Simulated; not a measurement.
# Field-gradient calculation of Co₂Si (part 1 of 2)

- system: Co₂Si (Pnma, 12 atoms in the cell)
- method: DFT, PBE, plane waves, PAW, spin-polarised

Figures and captions count atoms from 1; the log counts them from 0 in places.

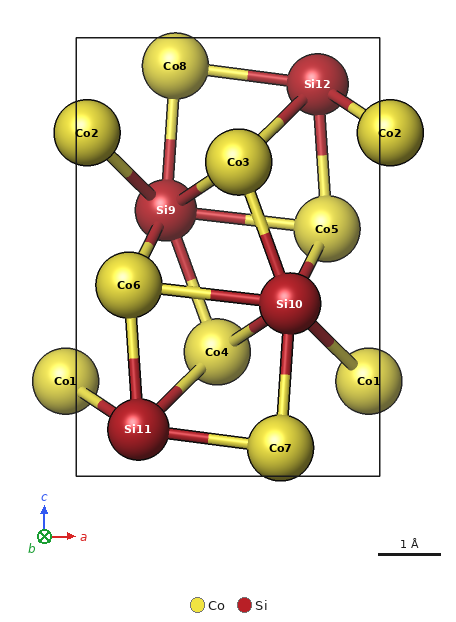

*The input geometry (ball-and-stick view of the cell of the calculation, along the b axis; atoms are numbered from 1 in the order of the input).*

**The input**
```yaml
crystal:
  lattice:
    - [4.918, 0.0, 0.0]
    - [0.0, 3.738, 0.0]
    - [0.0, 0.0, 7.109]
  atoms:
    - { symbol: Co, position: [0.9646923108, 0.75, 0.2165799775], spin: 3.0 }
    - { symbol: Co, position: [0.0353076892, 0.25, 0.7834200225], spin: 3.0 }
    - { symbol: Co, position: [0.5353076892, 0.25, 0.7165799775], spin: 3.0 }
    - { symbol: Co, position: [0.4646923108, 0.75, 0.2834200225], spin: 3.0 }
    - { symbol: Co, position: [0.8266506472, 0.75, 0.5642915625], spin: 3.0 }
    - { symbol: Co, position: [0.1733493528, 0.25, 0.4357084375], spin: 3.0 }
    - { symbol: Co, position: [0.6733493528, 0.25, 0.0642915625], spin: 3.0 }
    - { symbol: Co, position: [0.3266506472, 0.75, 0.9357084375], spin: 3.0 }
    - { symbol: Si, position: [0.2953522709, 0.75, 0.6064036997] }
    - { symbol: Si, position: [0.7046477291, 0.25, 0.3935963003] }
    - { symbol: Si, position: [0.2046477291, 0.25, 0.1064036997] }
    - { symbol: Si, position: [0.7953522709, 0.75, 0.8935963003] }
magnetization:
  spin_polarized: true
kpoints:
  mp_grid: { grid: [7, 9, 5] }
scf:
  occupations: { method: fermi_dirac, width: 0.05 }
  lower_state_search: standard
hamiltonian:
  xc: pbe
  pseudopotentials: { kind: paw, frozen_core: stored }
output:
  forces: true
  stress: true
  populations: true
  efg: { quadrupole_moments_barn: { Co: 0.42 } }
  write_density: true
  write_potential: true
  elf: true
  volumetric_format: npy
basis:
  ecutwfc: "550 eV"
```

Launch command:
```bash
dft run input.yaml --threads 1 --pin off --max-ram 3072MiB --backend cpu --events-out ev --progress --plain --runs-dir out
```

**The program's output**
```
Engine: dft, x86_64-unknown-linux-gnu
Pseudopotentials: kind: paw
Pseudopotential: Co, paw, valence charge 17, recommended cutoff 420 eV (normal), Co.paw
Pseudopotential: Si, paw, valence charge 4, recommended cutoff 420 eV (normal), Si.paw
Functional definition: PBE
  parameter kappa = 0.804
  parameter beta = 0.06672455060314922
  exchange = pbe_x(kappa = kappa, mu = beta*pi^2/3)
  correlation = pbe_c(beta = beta)
Crystal: 12 atoms, lattice volume = 130.688 Å³
Basis set: ecut = 550 eV, 3819 PW (Γ), exchange–correlation on 80×60×120 points (8 copies of the dense FFT grid, shifted against one another)
Bands: 106, of which v1, the nominal top of the filled ones, is band 76 counted from 1 (75 counted from 0)
Symmetry: 8 space group operations
Space group: Pnma (ITA 62), of the structure as read, at distance tolerance 5.1e-5 Å
Magnetic group: BNS 62.441 (UNI 539), of the structure as read, at distance tolerance 5.1e-5 Å
k-points: 60 of 315
Non-local potential: Co, projectors of the file, l = 0: 3, l = 1: 2, l = 2: 3, l = 3: 1
Non-local potential: Si, projectors of the file, l = 0: 2, l = 1: 2, l = 2: 2
PAW form: soft (Blöchl's): semilocal exchange-correlation on the pseudo side does not see the compensation charge
PAW one-centre angular grid: Co, 590 points (default); XC on 64 Gauss nodes
PAW one-centre angular grid: Si, 110 points (default); XC on 64 Gauss nodes
Initial density: superposition of atomic densities (chi_scale 0.1, normalization cell)
Starting moments: Σ|m| = 24 μB on 8 of 12 sites
Initial wavefunctions: pseudopotential atomic-orbital guess
Functional: x = pbe(κ = 0.804, μ = 0.2195149727645171), c = pbe(β = 0.06672455060314922)
SCF iter   1: F=—  HF=-43555.523526 eV  |F-HF|=—  |Δ(HF+E_count)|=         —  Δρ=2.61e-1 (↑2.61e-1 ↓1.52e-1)  dr2=1.12e1  dr2_m=5.03e1  M=7.569 μB ∫|m|=9.158 μB  β_m=0.30  ethr=3.10e-3  ⟨swp⟩=5.9  Hψ=47491  notcnv=0  defer=164
Mixer restart at iter 1: flushing history
preconditioner: auto → Kerker (q_TF=auto, 2.798 Å⁻¹)  [metal: Δε(μ)=0.002 eV  Ē_g=8.765 eV  σ=0.050 eV  W_gap=0.01  n_scr=52 (ndim 8)  ℏωp=30.5 eV  f_vac=0.000  D(μ)=10.38/eV (n_scr^D=120)]
spin=Collinear: Kerker preconditioning applied to the charge; magnetization (m = ρ↑ − ρ↓) channel mixes plain (no charge-response kernel on spin).
SCF iter   2: F=—  HF=-43549.814937 eV  |F-HF|=—  |Δ(HF+E_count)|=    5.71e0  Δρ=1.50e-1 (↑1.50e-1 ↓1.48e-1)  dr2=6.67e-1  dr2_m=2.65e1  M=7.221 μB ∫|m|=8.755 μB  β_m=0.59  ethr=3.10e-3  ⟨swp⟩=2.4  Hψ=20028  notcnv=0  defer=1868
SCF iter   3: F=—  HF=-43560.389461 eV  |F-HF|=—  |Δ(HF+E_count)|=    1.06e1  Δρ=9.70e-2 (↑9.70e-2 ↓3.16e-2)  dr2=2.94e0  dr2_m=4.48e0  M=4.983 μB ∫|m|=6.273 μB  β_m=0.59  ethr=4.39e-4  ⟨swp⟩=3.5  Hψ=28916  notcnv=0  defer=1869
SCF iter   4: F=—  HF=-43558.173256 eV  |F-HF|=—  |Δ(HF+E_count)|=    2.22e0  Δρ=3.32e-2 (↑6.94e-3 ↓3.32e-2)  dr2=1.70e0  dr2_m=2.99e-1  M=3.777 μB ∫|m|=4.897 μB  β_m=0.76  ethr=4.39e-4  ⟨swp⟩=3.0  Hψ=26972  notcnv=0  defer=1877
SCF iter   5: F=—  HF=-43557.568074 eV  |F-HF|=—  |Δ(HF+E_count)|=   6.05e-1  Δρ=2.24e-2 (↑1.46e-2 ↓2.24e-2)  dr2=9.65e-1  dr2_m=2.77e-2  M=2.799 μB ∫|m|=3.554 μB  β_m=0.84  ethr=4.39e-4  ⟨swp⟩=3.0  Hψ=24241  notcnv=0  defer=1877
SCF iter   6: F=—  HF=-43557.839490 eV  |F-HF|=—  |Δ(HF+E_count)|=   2.71e-1  Δρ=1.65e-2 (↑1.65e-2 ↓1.35e-2)  dr2=7.06e-1  dr2_m=4.19e-3  M=2.897 μB ∫|m|=3.640 μB  β_m=0.84  ethr=4.39e-4  ⟨swp⟩=2.1  Hψ=19208  notcnv=0  defer=1884
SCF iter   7: F=—  HF=-43557.813310 eV  |F-HF|=—  |Δ(HF+E_count)|=   2.62e-2  Δρ=7.78e-3 (↑7.78e-3 ↓1.58e-3)  dr2=6.43e-2  dr2_m=1.37e-2  M=3.094 μB ∫|m|=3.873 μB  β_m=0.92  ethr=4.39e-4  ⟨swp⟩=2.0  Hψ=16754  notcnv=0  defer=1884
SCF iter   8: F=—  HF=-43557.810350 eV  |F-HF|=—  |Δ(HF+E_count)|=   2.96e-3  Δρ=2.34e-3 (↑2.34e-3 ↓5.31e-4)  dr2=5.32e-3  dr2_m=1.89e-3  M=3.024 μB ∫|m|=3.770 μB  β_m=0.96  ethr=4.23e-5  ⟨swp⟩=2.0  Hψ=16919  notcnv=0  defer=1875
SCF iter   9: F=—  HF=-43557.810358 eV  |F-HF|=—  |Δ(HF+E_count)|=   7.93e-6  Δρ=5.62e-4 (↑5.62e-4 ↓2.44e-4)  dr2=4.14e-4  dr2_m=1.23e-4  M=2.977 μB ∫|m|=3.704 μB  β_m=0.98  ethr=3.50e-6  ⟨swp⟩=1.8  Hψ=17852  notcnv=0  defer=1873
SCF iter  10: F=—  HF=-43557.810324 eV  |F-HF|=—  |Δ(HF+E_count)|=   3.42e-5  Δρ=1.54e-4 (↑1.04e-4 ↓1.54e-4)  dr2=1.44e-5  dr2_m=1.70e-5  M=2.957 μB ∫|m|=3.678 μB  β_m=0.99  ethr=2.72e-7  ⟨swp⟩=1.9  Hψ=16978  notcnv=0  defer=1873
SCF iter  11: F=—  HF=-43557.810313 eV  |F-HF|=—  |Δ(HF+E_count)|=   1.12e-5  Δρ=1.14e-4 (↑1.09e-4 ↓1.14e-4)  dr2=4.59e-5  dr2_m=6.93e-7  M=2.947 μB ∫|m|=3.664 μB  β_m=0.99  ethr=9.50e-9  ⟨swp⟩=2.0  Hψ=21454  notcnv=0  defer=1873
SCF iter  12: F=—  HF=-43557.810313 eV  |F-HF|=—  |Δ(HF+E_count)|=   8.75e-7  Δρ=5.47e-5 (↑5.47e-5 ↓5.07e-5)  dr2=1.13e-5  dr2_m=6.34e-8  M=2.950 μB ∫|m|=3.668 μB  β_m=1.00  ethr=9.50e-9  ⟨swp⟩=2.0  Hψ=16283  notcnv=0  defer=1873
SCF iter  13: F=—  HF=-43557.810313 eV  |F-HF|=—  |Δ(HF+E_count)|=   9.50e-7  Δρ=2.49e-5 (↑2.36e-5 ↓2.49e-5)  dr2=1.42e-6  dr2_m=1.64e-7  M=2.951 μB ∫|m|=3.669 μB  β_m=1.00  ethr=7.45e-9  ⟨swp⟩=2.0  Hψ=14821  notcnv=0  defer=1873
SCF iter  14: F=—  HF=-43557.810313 eV  |F-HF|=—  |Δ(HF+E_count)|=   1.16e-7  Δρ=9.40e-6 (↑8.02e-6 ↓9.40e-6)  dr2=2.52e-7  dr2_m=1.77e-9  M=2.950 μB ∫|m|=3.667 μB  β_m=0.91  ethr=9.35e-10  ⟨swp⟩=2.0  Hψ=15362  notcnv=0  defer=1873
SCF iter  15: F=—  HF=-43557.810313 eV  |F-HF|=—  |Δ(HF+E_count)|=   1.90e-8  Δρ=3.05e-6 (↑2.48e-6 ↓3.05e-6)  dr2=2.50e-8  dr2_m=4.15e-10  M=2.950 μB ∫|m|=3.667 μB  β_m=0.84  ethr=1.66e-10  ⟨swp⟩=2.0  Hψ=16092  notcnv=0  defer=1873
SCF iter  16: F=-43557.810313 eV  HF=-43557.810313 eV  |F-HF|=6.42e-9  |Δ(HF+E_count)|=  3.64e-11  Δρ=1.27e-6 (↑1.22e-6 ↓1.27e-6)  dr2=6.76e-9  dr2_m=3.02e-11  M=2.950 μB ∫|m|=3.667 μB  ethr=1.64e-11  ⟨swp⟩=11.7  Hψ=84365  notcnv=0
SCF 1 converged in 16 iterations: F = -43557.810313 eV  dr2 = 6.76e-9
  greatest PAW one-centre occupation: 1.001 electrons in one spin orbital (limit 2), on the Co atom at site 1 (counted from 0), in its partial waves of l = 1
```

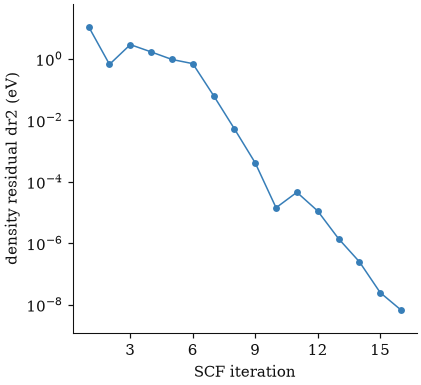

*Convergence of the self-consistent field: density residual dr2 against the SCF iteration.*

The residual falls unevenly and jumps up by a factor of two or more 2 times on the way down.

```
Sites of the close were not turned: the run had no memory for it, had gone over its memory maximum by then, or a device had refused or failed the run a call (following: followed; scf.lower_state_search in the input reference).
SCF converged after 16 iterations
Magnetization: 2.9496 μB (77.4748 up, 74.5252 down)
Absolute magnetization: 3.6683 μB (∫|ρ↑−ρ↓|, with the PAW one-centre terms)
Spin contamination: 0.0653 ħ² per cell (⟨S²⟩ above its minimum at these occupations)
Per-site moments (μB) at R_I (Å): [(0.5203882802299091, 0.9673339268485519), (0.520388280229909, 0.9673339268485517), (0.5203882802299088, 0.9673339268485519), (0.5203882802299087, 0.9673339268485517), (0.30046833849922316, 0.9519450121193818), (0.3004683384992229, 0.9519450121193817), (0.300468338499223, 0.9519450121193817), (0.30046833849922283, 0.9519450121193817), (-0.02540658530176468, 0.9519450121193817), (-0.02540658530176452, 0.9519450121193818), (-0.0254065853017645, 0.9519450121193817), (-0.025406585301764734, 0.9519450121193817)]
Free energy (F): -43557.810313 eV
Harris-Foulkes:  -43557.810313 eV  (|F-HF|=6.42e-9)
Internal energy: -43557.718666 eV  (E = F + TS)
E sigma→0 (E₀):  -43557.764489 eV
Entropy (-TS):   -0.091647 eV (-7.637 meV/atom)
Fermi energy:    17.054515 eV
--- Per-component energies (eV) ---
  E_band       = -1966.952790
  E_kinetic    = 3824.769084
  E_local      = -26365.973947  (includes V_loc(G=0)·N_el)
  E_nonlocal   = 3746.092749
  E_hartree    = 11307.485381
  E_xc         = -1504.186140
  E_vxc        = -1844.289879  (∫ρ·V_xc dr)
  E_paw        = -14184.137781  (= ΣΔE_a)
  E_vpaw       = -3942.523822  (= ΣTr[D̂ρ^β])
  E_aug_tail   = 0.000305  (compensation charges beyond the density's cutoff)
  E_ewald      = -20381.768315
  E_smearing   = -0.091647  (= −TS)
  E_closure    = 0.000000  (closes the sum)
  Σ components = -43557.810313   (vs F -43557.810313, Δ=0.00e0)
--- Forces (eV/Å), atoms counted from 1 ---
  atom   1  Co     0.00479666     0.00000000     0.01648675
  atom   2  Co    -0.00479666     0.00000000    -0.01648675
  atom   3  Co    -0.00479666     0.00000000     0.01648675
  atom   4  Co     0.00479666     0.00000000    -0.01648675
  atom   5  Co    -0.00420311     0.00000000    -0.02130223
  atom   6  Co     0.00420311     0.00000000     0.02130223
  atom   7  Co     0.00420311     0.00000000    -0.02130223
  atom   8  Co    -0.00420311     0.00000000     0.02130223
  atom   9  Si     0.01287408     0.00000000     0.00156998
  atom  10  Si    -0.01287408     0.00000000    -0.00156998
  atom  11  Si    -0.01287408     0.00000000     0.00156998
  atom  12  Si     0.01287408     0.00000000    -0.00156998
  max |Σ_I F_I| component: 3.47e-17 eV/Å
--- Stress (GPa, compression-positive) ---
       -4.055947       0.000000       0.000000
        0.000000      -5.061744       0.000000
        0.000000       0.000000      -5.621706
  P = ⅓ Tr σ = -4.9131 GPa (-49.131 kbar)
--- PAW observables at the nuclei: V_zz in 10²¹ V/m², potentials from the cell's mean, atoms counted from 1 ---
  atom   1  Co V_zz =    +1.208235   η = 0.0937   by run symmetry: allowed   C_q = +12.2703 MHz
            electrostatic potential = -3391.975596 V   contact ρ = 114688.106361 e/Å³   contact ρ_s (e/Å³): all electrons -0.719305, valence +0.640062
  atom   2  Co V_zz =    +1.208235   η = 0.0937   by run symmetry: allowed   C_q = +12.2703 MHz
            electrostatic potential = -3391.975596 V   contact ρ = 114688.106361 e/Å³   contact ρ_s (e/Å³): all electrons -0.719305, valence +0.640062
  atom   3  Co V_zz =    +1.208235   η = 0.0937   by run symmetry: allowed   C_q = +12.2703 MHz
            electrostatic potential = -3391.975596 V   contact ρ = 114688.106361 e/Å³   contact ρ_s (e/Å³): all electrons -0.719305, valence +0.640062
  atom   4  Co V_zz =    +1.208235   η = 0.0937   by run symmetry: allowed   C_q = +12.2703 MHz
            electrostatic potential = -3391.975596 V   contact ρ = 114688.106361 e/Å³   contact ρ_s (e/Å³): all electrons -0.719305, valence +0.640062
  atom   5  Co V_zz =    +1.320640   η = 0.7380   by run symmetry: allowed   C_q = +13.4118 MHz
            electrostatic potential = -3392.037168 V   contact ρ = 114689.649315 e/Å³   contact ρ_s (e/Å³): all electrons -0.738893, valence +0.065978
  atom   6  Co V_zz =    +1.320640   η = 0.7380   by run symmetry: allowed   C_q = +13.4118 MHz
            electrostatic potential = -3392.037168 V   contact ρ = 114689.649315 e/Å³   contact ρ_s (e/Å³): all electrons -0.738893, valence +0.065978
  atom   7  Co V_zz =    +1.320640   η = 0.7380   by run symmetry: allowed   C_q = +13.4118 MHz
            electrostatic potential = -3392.037168 V   contact ρ = 114689.649315 e/Å³   contact ρ_s (e/Å³): all electrons -0.738893, valence +0.065978
  atom   8  Co V_zz =    +1.320640   η = 0.7380   by run symmetry: allowed   C_q = +13.4118 MHz
            electrostatic potential = -3392.037168 V   contact ρ = 114689.649315 e/Å³   contact ρ_s (e/Å³): all electrons -0.738893, valence +0.065978
  atom   9  Si V_zz =    +2.925201   η = 0.1907   by run symmetry: allowed
            electrostatic potential = -1368.530951 V   contact ρ = 12809.139717 e/Å³   contact ρ_s (e/Å³): all electrons -0.207787, valence -0.208261
  atom  10  Si V_zz =    +2.925201   η = 0.1907   by run symmetry: allowed
            electrostatic potential = -1368.530951 V   contact ρ = 12809.139717 e/Å³   contact ρ_s (e/Å³): all electrons -0.207787, valence -0.208261
  atom  11  Si V_zz =    +2.925201   η = 0.1907   by run symmetry: allowed
            electrostatic potential = -1368.530951 V   contact ρ = 12809.139717 e/Å³   contact ρ_s (e/Å³): all electrons -0.207787, valence -0.208261
  atom  12  Si V_zz =    +2.925201   η = 0.1907   by run symmetry: allowed
            electrostatic potential = -1368.530951 V   contact ρ = 12809.139717 e/Å³   contact ρ_s (e/Å³): all electrons -0.207787, valence -0.208261
--- Band table (eV; the first three rows and the last of 120) ---
  k-point 0 ↑: bands = ["-77.9800", "-77.9788", "-77.9616", "-77.9615", "-77.8053", "-77.8041", "-77.7986", "-77.7985", "-41.4544", "-41.4479", "-41.3046", "-41.3036", "-41.2569", "-41.2328", "-41.2326", "-41.2287", "-41.2224", "-41.2191", "-41.1944", "-41.1940", "-41.1346", "-41.1305", "-41.1248", "-41.1173", "-41.1157", "-41.1014", "-41.0949", "-41.0796", "-41.0768", "-41.0731", "-41.0671", "-41.0553", "4.8892", "7.3042", "7.5934", "9.4488", "11.0312", "11.2682", "12.1752", "12.3182", "12.6338", "12.9727", "13.0247", "13.1623", "13.3969", "13.5078", "13.6348", "13.6748", "13.8536", "14.0585", "14.1704", "14.2532", "14.4514", "14.4737", "14.7901", "14.8782", "15.2475", "15.2801", "15.3315", "15.4340", "15.5127", "15.5766", "15.7490", "15.8414", "15.9120", "15.9258", "15.9578", "16.1071", "16.2055", "16.2112", "16.2676", "16.5390", "16.5398", "16.5499", "16.6819", "16.7686", "16.8587", "16.9023", "17.3056", "17.6593", "18.5230", "18.8942", "19.3712", "20.2898", "20.3328", "20.7773", "21.0564", "21.1927", "22.1131", "22.4799", "22.8107", "23.2115", "23.8586", "24.0827", "24.3655", "25.5709", "25.7696", "25.8716", "26.4603", "26.5282", "27.1064", "27.5586", "27.6165", "27.7537", "27.9402", "28.0333"]
  k-point 1 ↑: bands = ["-77.9798", "-77.9789", "-77.9616", "-77.9615", "-77.8052", "-77.8042", "-77.7986", "-77.7985", "-41.4538", "-41.4485", "-41.3045", "-41.3037", "-41.2553", "-41.2366", "-41.2319", "-41.2272", "-41.2235", "-41.2183", "-41.1943", "-41.1941", "-41.1339", "-41.1313", "-41.1249", "-41.1187", "-41.1122", "-41.0997", "-41.0961", "-41.0828", "-41.0766", "-41.0737", "-41.0648", "-41.0560", "5.0041", "6.6037", "8.2966", "9.4321", "11.0404", "11.4287", "11.8609", "12.3461", "12.6842", "12.8406", "13.0660", "13.2667", "13.3185", "13.5589", "13.5594", "13.7079", "13.8422", "14.0349", "14.1196", "14.1544", "14.4430", "14.6719", "14.7007", "14.7916", "15.1610", "15.3038", "15.4160", "15.4772", "15.5462", "15.5790", "15.8283", "15.8818", "15.8849", "15.9591", "16.0722", "16.0874", "16.1632", "16.2808", "16.2929", "16.4541", "16.5787", "16.6151", "16.6900", "16.7541", "16.8543", "17.1521", "17.1877", "17.6004", "18.3136", "18.7034", "19.0870", "19.4923", "20.9671", "21.0131", "21.4887", "21.5407", "22.0470", "22.4726", "22.6064", "23.5178", "23.9203", "24.2618", "24.3589", "25.3511", "25.4101", "25.4480", "26.3225", "26.7348", "26.9969", "27.1921", "27.3312", "27.9895", "28.1436", "28.2823"]
```

The run behind this (12 atoms in its input) took 5.5 min on one thread of Intel Xeon Platinum 8175M (Skylake/Cascade Lake), with a peak memory of 1.8 GiB. The host was shared, and the program was a development build.
